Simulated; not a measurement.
# Spin–orbit coupling in the absorption of ZnGeP₂

ZnGeP₂ (space group I4̄2d, No. 122); a = 5.460 Å and c = 10.760 Å. Both runs use PBE on 6 × 6 × 6 k-points, from independent transitions between the bands; one adds spin–orbit coupling. The plot shows ε₂ for a field along the optic axis.

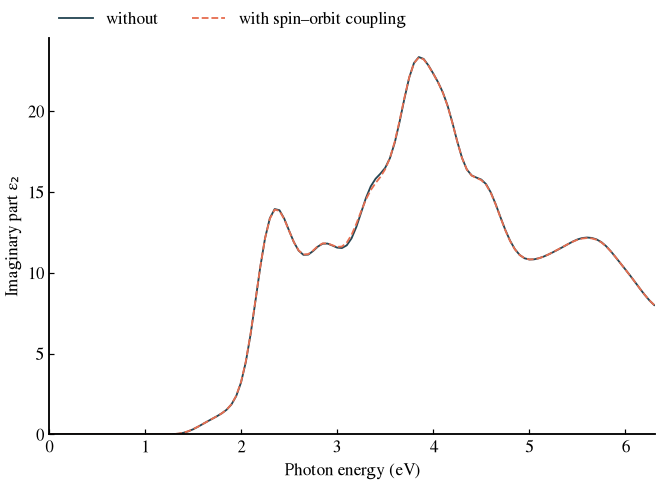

| run | smallest vertical gap (eV) | ε∞, field along the optic axis | one peak of ε₂ (eV) |
| --- | --- | --- | --- |
| without | 1.49 | 12.49 | 3.9 |
| with spin–orbit coupling | 1.47 | 12.49 | 3.9 |

The coupling changes the smallest vertical gap by −0.02 eV. In the range drawn the two curves lie at most 1 % of the tallest peak apart. Small bumps can be left over from the k-mesh. Excitons are missing, so measured absorption is stronger near its onset. Local fields are left out. PBE as a rule gives too small a gap.

Unless a measurement is named, the values are calculated.

Measured cost of the runs behind these results (SCF and optical response, ZnGeP2, 8 atoms, k-mesh 6×6×6, cutoff 420 eV, dense mesh 6×6×6), all on 4 threads of Arm Neoverse V1, shared host:

| level | wall time |
| --- | --- |
| PBE | 1.9 min |
| PBE, spin-orbit | 18 min |
